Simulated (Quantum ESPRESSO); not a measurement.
## CrCl3: band-structure run (part 1 of 4)

System: CrCl3 (R-3, 8 atoms in the cell).
Method: Kohn-Sham DFT of a periodic cell, PBEsol, GBRV 1.5 PBEsol, spin-polarised (Quantum ESPRESSO 7.5).

The structure derives from a Materials Project entry.

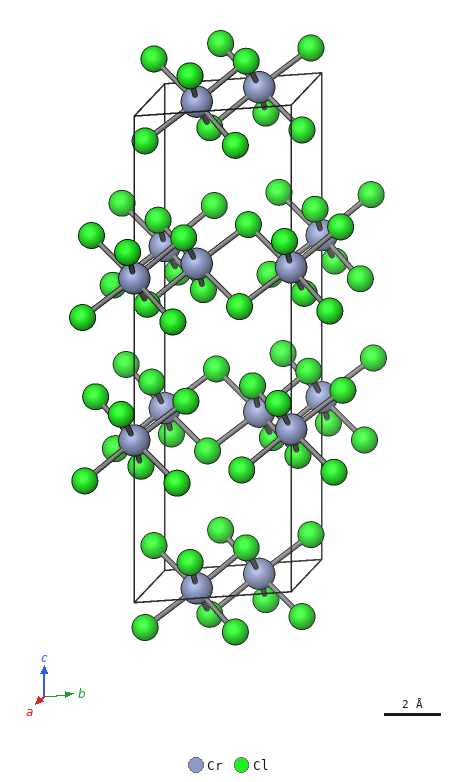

Figure 1. The structure as given in the input (ball-and-stick view of the cell 3 times as large as that of the calculation, set on its symmetry axes, seen slightly off an axis; bonded neighbours outside the cell are drawn too). An atom can appear more than once, as a periodic image.

## Input
```
&CONTROL
  calculation = 'scf'
  prefix = 'pwscf'
  outdir = './tmp'
  pseudo_dir = './pseudo'
  tprnfor = .true.
  tstress = .true.
  disk_io = 'low'
/
&SYSTEM
  ibrav = 0
  celldm(1) = 8
  nat = 8
  ntyp = 2
  ecutwfc = 45
  ecutrho = 360
  nbnd = 49
  occupations = 'smearing'
  smearing = 'fd'
  degauss = 0.00367493
  nspin = 2
  starting_magnetization(1) = 0.2143
  starting_magnetization(2) = 0
/
&ELECTRONS
  conv_thr = 1.6d-09
  electron_maxstep = 120
  mixing_beta = 0.3
/
ATOMIC_SPECIES
Cr    51.9961 cr_pbesol_v1.5.uspp.F.UPF
Cl    35.4500 cl_pbesol_v1.4.uspp.F.UPF
CELL_PARAMETERS alat
  0.7081878643461   0.4088724541223   1.4082561263661
 -0.7081878643461   0.4088724541223   1.4082561263661
  0.0000000000000  -0.8177449082446   1.4082561263661
ATOMIC_POSITIONS crystal
Cr     0.3334694100    0.3334694100    0.3334694100
Cr     0.6665305900    0.6665305900    0.6665305900
Cl     0.9256246800    0.2810078000    0.5693459200
Cl     0.4306540800    0.0743753200    0.7189922000
Cl     0.0743753200    0.7189922000    0.4306540800
Cl     0.2810078000    0.5693459200    0.9256246800
Cl     0.7189922000    0.4306540800    0.0743753200
Cl     0.5693459200    0.9256246800    0.2810078000
K_POINTS automatic
6 6 6 0 0 0
```

## File bands.in
```
&CONTROL
  calculation = 'bands'
  prefix = 'pwscf'
  outdir = './tmp'
  pseudo_dir = './pseudo'
  disk_io = 'low'
  verbosity = 'high'
/
&SYSTEM
  ibrav = 0
  celldm(1) = 8
  nat = 8
  ntyp = 2
  ecutwfc = 45
  ecutrho = 360
  nbnd = 49
  occupations = 'smearing'
  smearing = 'fd'
  degauss = 0.00367493
  nspin = 2
  starting_magnetization(1) = 0.2143
  starting_magnetization(2) = 0
/
&ELECTRONS
  conv_thr = 1d-08
  electron_maxstep = 120
  mixing_beta = 0.3
  diago_full_acc = .true.
  startingwfc = 'random'
/
ATOMIC_SPECIES
Cr    51.9961 cr_pbesol_v1.5.uspp.F.UPF
Cl    35.4500 cl_pbesol_v1.4.uspp.F.UPF
CELL_PARAMETERS alat
  0.7081878643461   0.4088724541223   1.4082561263661
 -0.7081878643461   0.4088724541223   1.4082561263661
  0.0000000000000  -0.8177449082446   1.4082561263661
ATOMIC_POSITIONS crystal
Cr     0.3334694100    0.3334694100    0.3334694100
Cr     0.6665305900    0.6665305900    0.6665305900
Cl     0.9256246800    0.2810078000    0.5693459200
Cl     0.4306540800    0.0743753200    0.7189922000
Cl     0.0743753200    0.7189922000    0.4306540800
Cl     0.2810078000    0.5693459200    0.9256246800
Cl     0.7189922000    0.4306540800    0.0743753200
Cl     0.5693459200    0.9256246800    0.2810078000
K_POINTS crystal
60
 0.0000000000  0.0000000000  0.0000000000 1
 0.0625000000  0.0000000000  0.0000000000 1
 0.1250000000  0.0000000000  0.0000000000 1
 0.1875000000  0.0000000000  0.0000000000 1
 0.2500000000  0.0000000000  0.0000000000 1
 0.3125000000  0.0000000000  0.0000000000 1
 0.3750000000  0.0000000000  0.0000000000 1
 0.4375000000  0.0000000000  0.0000000000 1
 0.5000000000  0.0000000000  0.0000000000 1
 0.5000000000  0.0371441173 -0.0371441173 1
 0.5000000000  0.0742882347 -0.0742882347 1
 0.5000000000  0.1114323520 -0.1114323520 1
 0.5000000000  0.1485764693 -0.1485764693 1
 0.5000000000  0.1857205867 -0.1857205867 1
 0.5000000000  0.2228647040 -0.2228647040 1
 0.7771352960  0.5000000000  0.2228647040 1
 0.7375445394  0.5000000000  0.2624554606 1
 0.6979537829  0.5000000000  0.3020462171 1
 0.6583630263  0.5000000000  0.3416369737 1
 0.6187722697  0.5000000000  0.3812277303 1
 0.5791815131  0.5000000000  0.4208184869 1
 0.5395907566  0.5000000000  0.4604092434 1
 0.5000000000  0.5000000000  0.5000000000 1
 0.4285714286  0.4285714286  0.4285714286 1
 0.3571428571  0.3571428571  0.3571428571 1
 0.2857142857  0.2857142857  0.2857142857 1
 0.2142857143  0.2142857143  0.2142857143 1
 0.1428571429  0.1428571429  0.1428571429 1
 0.0714285714  0.0714285714  0.0714285714 1
 0.0000000000  0.0000000000  0.0000000000 1
 0.0361432352  0.0000000000 -0.0361432352 1
 0.0722864704  0.0000000000 -0.0722864704 1
 0.1084297056  0.0000000000 -0.1084297056 1
 0.1445729408  0.0000000000 -0.1445729408 1
 0.1807161760  0.0000000000 -0.1807161760 1
 0.2168594112  0.0000000000 -0.2168594112 1
 0.2530026464  0.0000000000 -0.2530026464 1
 0.2891458816  0.0000000000 -0.2891458816 1
 0.3252891168  0.0000000000 -0.3252891168 1
 0.3614323520  0.0000000000 -0.3614323520 1
 0.6385676480  0.3614323520  0.0000000000 1
 0.5923784320  0.4076215680  0.0000000000 1
 0.5461892160  0.4538107840  0.0000000000 1
 0.5000000000  0.5000000000  0.0000000000 1
 0.5692838240  0.5692838240  0.1114323520 1
 0.6385676480  0.6385676480  0.2228647040 1
 0.6212466920  0.6212466920  0.2575066160 1
 0.6039257360  0.6039257360  0.2921485280 1
 0.5866047800  0.5866047800  0.3267904400 1
 0.5692838240  0.5692838240  0.3614323520 1
 0.5519628680  0.5519628680  0.3960742640 1
 0.5346419120  0.5346419120  0.4307161760 1
 0.5173209560  0.5173209560  0.4653580880 1
 0.5000000000  0.5000000000  0.5000000000 1
 0.5000000000  0.0000000000  0.0000000000 1
 0.5554270592  0.0722864704  0.0722864704 1
 0.6108541184  0.1445729408  0.1445729408 1
 0.6662811776  0.2168594112  0.2168594112 1
 0.7217082368  0.2891458816  0.2891458816 1
 0.7771352960  0.3614323520  0.3614323520 1
```

Launched with:
```bash
OMP_NUM_THREADS=1 mpirun -n 2 pw.x -nk 2 -in pw.in > pw.out
OMP_NUM_THREADS=1 mpirun -n 2 pw.x -nk 2 -in bands.in > bands.out
```

## Log
```
This program is part of the open-source Quantum ESPRESSO suite
     for quantum simulation of materials; please cite
         "P. Giannozzi et al., J. Phys.:Condens. Matter 21 395502 (2009);
         "P. Giannozzi et al., J. Phys.:Condens. Matter 29 465901 (2017);
         "P. Giannozzi et al., J. Chem. Phys. 152 154105 (2020);
          URL
     in publications or presentations arising from this work. More details at

     Message from routine setup:
     using ibrav=0 with symmetry is DISCOURAGED, use correct ibrav instead

     K-points division:     npool     =       2
     Subspace diagonalization in iterative solution of the eigenvalue problem:
     a serial algorithm will be used

     G-vector sticks info
     --------------------
     sticks:   dense  smooth     PW     G-vecs:    dense   smooth      PW
     Sum        3817    1907    559               144531    51049    8001

     Using Slab Decomposition

     bravais-lattice index     =            0
     lattice parameter (alat)  =       8.0000  a.u.
     unit-cell volume          =    1252.6773 (a.u.)^3
     number of atoms/cell      =            8
     number of atomic types    =            2
     number of electrons       =        70.00
     number of Kohn-Sham states=           49
     kinetic-energy cutoff     =      45.0000  Ry
     charge density cutoff     =     360.0000  Ry
     scf convergence threshold =      1.6E-09
     mixing beta               =       0.3000
     number of iterations used =            8  plain     mixing
     Exchange-correlation= SLA  PW   PSX  PSC
                           (   1   4  10   8   0   0   0)

     celldm(1)=   8.000000  celldm(2)=   0.000000  celldm(3)=   0.000000
     celldm(4)=   0.000000  celldm(5)=   0.000000  celldm(6)=   0.000000

     crystal axes: (cart. coord. in units of alat)
               a(1) = (   0.708188   0.408872   1.408256 )
               a(2) = (  -0.708188   0.408872   1.408256 )
               a(3) = (   0.000000  -0.817745   1.408256 )

     reciprocal axes: (cart. coord. in units 2 pi/alat)
               b(1) = (  0.706027  0.407625  0.236699 )
               b(2) = ( -0.706027  0.407625  0.236699 )
               b(3) = (  0.000000 -0.815250  0.236699 )

     PseudoPot. # 1 for Cr read from file:
     cr_pbesol_v1.5.uspp.F.UPF
     Pseudo is Ultrasoft + core correction, Zval = 14.0
     Generated by new atomic code, or converted to UPF format
     Using radial grid of  857 points,  6 beta functions with:
                l(1) =   0
                l(2) =   0
                l(3) =   1
                l(4) =   1
                l(5) =   2
                l(6) =   2
     Q(r) pseudized with  8 coefficients,  rinner =    0.950   0.950   0.950
                                                       0.950   0.950

     PseudoPot. # 2 for Cl read from file:
     cl_pbesol_v1.4.uspp.F.UPF
     Pseudo is Ultrasoft + core correction, Zval =  7.0
     Generated by new atomic code, or converted to UPF format
     Using radial grid of  909 points,  6 beta functions with:
                l(1) =   0
                l(2) =   0
                l(3) =   1
                l(4) =   1
                l(5) =   2
                l(6) =   2
     Q(r) pseudized with  8 coefficients,  rinner =    1.300   1.300   1.300
                                                       1.300   1.300

     atomic species   valence    mass     pseudopotential
     Cr               14.00    51.99610     Cr( 1.00)
     Cl                7.00    35.45000     Cl( 1.00)

     Starting magnetic structure
     atomic species   magnetization
     Cr              0.214
     Cl              0.000

      6 Sym. Ops., with inversion, found

   Cartesian axes

     site n.     atom                  positions (alat units)
         1        Cr     tau(   1) = (   0.0000000   0.0000000   1.4088310  )
         2        Cr     tau(   2) = (   0.0000000   0.0000000   2.8159374  )
         3        Cl     tau(   3) = (   0.4565099   0.0277791   2.5010325  )
         4        Cl     tau(   4) = (   0.2523123  -0.3814596   1.7237359  )
         5        Cl     tau(   5) = (  -0.4565099  -0.0277791   1.7237359  )
         6        Cl     tau(   6) = (  -0.2041976  -0.4092387   2.5010325  )
         7        Cl     tau(   7) = (   0.2041976   0.4092387   1.7237359  )
         8        Cl     tau(   8) = (  -0.2523123   0.3814596   2.5010325  )

     number of k points=    40  Fermi-Dirac smearing, width (Ry)=  0.0037
                       cart. coord. in units 2pi/alat
        k(    1) = (   0.0000000   0.0000000   0.0000000), wk =   0.0046296
        k(    2) = (   0.0000000  -0.1358750   0.0394499), wk =   0.0277778
        k(    3) = (   0.0000000  -0.2717501   0.0788998), wk =   0.0277778
        k(    4) = (   0.0000000   0.4076251  -0.1183497), wk =   0.0138889
        k(    5) = (  -0.1176712  -0.0679375   0.0788998), wk =   0.0277778
        k(    6) = (  -0.1176712  -0.2038125   0.1183497), wk =   0.0277778
        k(    7) = (  -0.1176712   0.4755626  -0.0788998), wk =   0.0277778
        k(    8) = (  -0.1176712   0.3396876  -0.0394499), wk =   0.0277778
        k(    9) = (  -0.1176712   0.2038125   0.0000000), wk =   0.0277778
        k(   10) = (  -0.2353424  -0.1358750   0.1577996), wk =   0.0277778
        k(   11) = (  -0.2353424   0.5435001  -0.0394499), wk =   0.0277778
        k(   12) = (  -0.2353424   0.4076251  -0.0000000), wk =   0.0277778
        k(   13) = (   0.3530137   0.2038125  -0.2366994), wk =   0.0138889
        k(   14) = (  -0.0000000  -0.0000000   0.1183497), wk =   0.0092593
        k(   15) = (  -0.0000000  -0.1358750   0.1577996), wk =   0.0277778
        k(   16) = (  -0.0000000   0.5435001  -0.0394499), wk =   0.0277778
        k(   17) = (  -0.0000000   0.4076251  -0.0000000), wk =   0.0277778
        k(   18) = (  -0.0000000   0.2717501   0.0394499), wk =   0.0277778
        k(   19) = (  -0.1176712  -0.0679375   0.1972495), wk =   0.0277778
        k(   20) = (  -0.1176712   0.6114376   0.0000000), wk =   0.0277778
        k(   21) = (  -0.1176712   0.4755626   0.0394499), wk =   0.0277778
        k(   22) = (  -0.1176712   0.3396876   0.0788998), wk =   0.0277778
        k(   23) = (   0.4706849   0.2717501  -0.1972495), wk =   0.0277778
        k(   24) = (   0.4706849   0.1358750  -0.1577996), wk =   0.0277778
        k(   25) = (   0.4706849  -0.0000000  -0.1183497), wk =   0.0277778
        k(   26) = (   0.3530137   0.2038125  -0.1183497), wk =   0.0277778
        k(   27) = (  -0.0000000  -0.0000000   0.2366994), wk =   0.0092593
        k(   28) = (  -0.0000000   0.6793751   0.0394499), wk =   0.0277778
        k(   29) = (  -0.0000000   0.5435001   0.0788998), wk =   0.0277778
        k(   30) = (   0.5883561   0.3396876  -0.1577996), wk =   0.0277778
        k(   31) = (   0.5883561   0.2038125  -0.1183497), wk =   0.0277778
        k(   32) = (   0.0000000   0.0000000  -0.3550491), wk =   0.0046296
        k(   33) = (  -0.1176712   0.2038125  -0.1183497), wk =   0.0277778
        k(   34) = (  -0.1176712  -0.4755626   0.0788998), wk =   0.0277778
        k(   35) = (  -0.1176712  -0.3396876   0.0394499), wk =   0.0277778
        k(   36) = (  -0.2353424  -0.5435001   0.0394499), wk =   0.0277778
        k(   37) = (  -0.1176712  -0.6114376  -0.0000000), wk =   0.0277778
        k(   38) = (  -0.1176712  -0.4755626  -0.0394499), wk =   0.0277778
        k(   39) = (  -0.1176712  -0.3396876  -0.0788998), wk =   0.0277778
        k(   40) = (   0.4706849  -0.1358750   0.1577996), wk =   0.0277778

     Dense  grid:   144531 G-vectors     FFT dimensions: (  80,  80,  80)

     Smooth grid:    51049 G-vectors     FFT dimensions: (  60,  60,  60)

     Check: negative core charge=   -0.000003
     Generating pointlists ...
     new r_m :   0.2291 (alat units)  1.8324 (a.u.) for type    1
     new r_m :   0.2291 (alat units)  1.8324 (a.u.) for type    2

     Initial potential from superposition of free atoms

     starting charge      67.9999, renormalised to      70.0000

     negative rho (up, down):  4.828E-02 4.825E-02
     Starting wfcs are   44 randomized atomic wfcs +    5 random wfcs

     Self-consistent Calculation

     iteration #  1     ecut=    45.00 Ry     beta= 0.30
     Davidson diagonalization with overlap
     ethr =  1.00E-02,  avg # of iterations =  5.8

     Threshold (ethr) on eigenvalues was too large:
     Diagonalizing with lowered threshold

     Davidson diagonalization with overlap
     ethr =  4.87E-04,  avg # of iterations =  2.6

     negative rho (up, down):  4.642E-02 4.838E-02

     total energy              =    -550.60050567 Ry
     estimated scf accuracy    <       0.40843335 Ry

     total magnetization       =     6.00 Bohr mag/cell
     absolute magnetization    =     6.39 Bohr mag/cell

     iteration #  2     ecut=    45.00 Ry     beta= 0.30
     Davidson diagonalization with overlap
     ethr =  5.83E-04,  avg # of iterations =  2.3

     negative rho (up, down):  4.529E-02 4.855E-02

     total energy              =    -550.62262206 Ry
     estimated scf accuracy    <       0.10062364 Ry

     total magnetization       =     6.00 Bohr mag/cell
     absolute magnetization    =     6.55 Bohr mag/cell

     iteration #  3     ecut=    45.00 Ry     beta= 0.30
     Davidson diagonalization with overlap
     ethr =  1.44E-04,  avg # of iterations =  7.5

     negative rho (up, down):  4.491E-02 4.941E-02

     total energy              =    -550.64352302 Ry
     estimated scf accuracy    <       0.04843672 Ry

     total magnetization       =     6.00 Bohr mag/cell
     absolute magnetization    =     6.52 Bohr mag/cell

     iteration #  4     ecut=    45.00 Ry     beta= 0.30
     Davidson diagonalization with overlap
     ethr =  6.92E-05,  avg # of iterations =  1.7

     negative rho (up, down):  4.442E-02 5.156E-02

     total energy              =    -550.65348836 Ry
     estimated scf accuracy    <       0.00908309 Ry

     total magnetization       =     6.00 Bohr mag/cell
     absolute magnetization    =     6.59 Bohr mag/cell

     iteration #  5     ecut=    45.00 Ry     beta= 0.30
     Davidson diagonalization with overlap
     ethr =  1.30E-05,  avg # of iterations =  7.6

     negative rho (up, down):  4.437E-02 5.182E-02

     total energy              =    -550.65459879 Ry
     estimated scf accuracy    <       0.00144144 Ry

     total magnetization       =     6.00 Bohr mag/cell
     absolute magnetization    =     6.61 Bohr mag/cell

     iteration #  6     ecut=    45.00 Ry     beta= 0.30
     Davidson diagonalization with overlap
     c_bands:  1 eigenvalues not converged
     c_bands:  1 eigenvalues not converged
     c_bands:  1 eigenvalues not converged
     ethr =  2.06E-06,  avg # of iterations =  6.5

     negative rho (up, down):  4.438E-02 5.200E-02

     total energy              =    -550.65500064 Ry
     estimated scf accuracy    <       0.00019778 Ry

     total magnetization       =     6.00 Bohr mag/cell
     absolute magnetization    =     6.62 Bohr mag/cell

     iteration #  7     ecut=    45.00 Ry     beta= 0.30
     Davidson diagonalization with overlap
     ethr =  2.83E-07,  avg # of iterations =  2.4

     negative rho (up, down):  4.436E-02 5.198E-02

     total energy              =    -550.65504902 Ry
     estimated scf accuracy    <       0.00001151 Ry

     total magnetization       =     6.00 Bohr mag/cell
     absolute magnetization    =     6.62 Bohr mag/cell

     iteration #  8     ecut=    45.00 Ry     beta= 0.30
     Davidson diagonalization with overlap
     ethr =  1.64E-08,  avg # of iterations =  4.4

     negative rho (up, down):  4.435E-02 5.195E-02
```

Timing: the PBEsol band structure behind this (8 atoms in its input) needed 23 min of wall time on 2 MPI ranks of Arm Neoverse V1. The host was shared with other jobs.
